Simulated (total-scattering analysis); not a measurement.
# Neighbours and bond angles in liquid Cu

The sample is liquid Cu at 1790 K, 500 atoms in a periodic box. The method: classical molecular dynamics, EAM universal-3 functions (Foiles, Baskes and Daw, Phys. Rev. B 33, 7983 (1986)). The density is 7.54 g/cm³. All curves are averages over 5.2 ps.

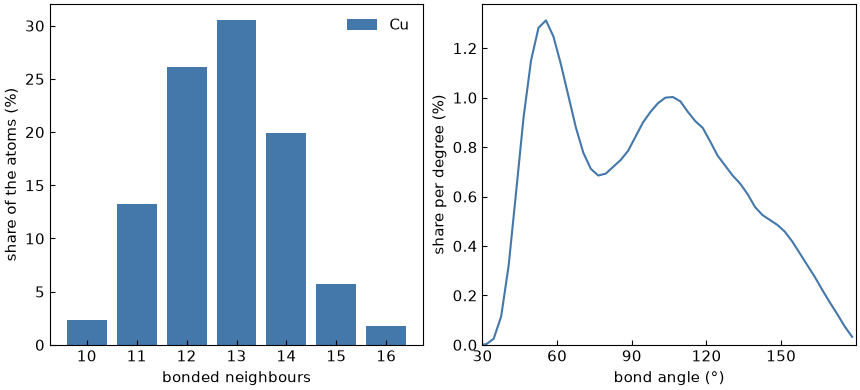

Two atoms count as bonded up to 3.54 Å for Cu–Cu, the first minimum of their pair function. 30 % of the Cu atoms have 13 neighbours (12.76 on average). The angles between two bonds at an atom cluster around 55° and 105°. An angle near 60° belongs to three atoms that are all neighbours of one another, as in dense packings.

Unless a measurement is named, the values are calculated.

Cost of the run (LAMMPS, dynamics of 29015 steps in all, Cu, 500 atoms): 18 s of wall time on 1 thread of Intel Xeon 6975P-C (Granite Rapids), shared host.
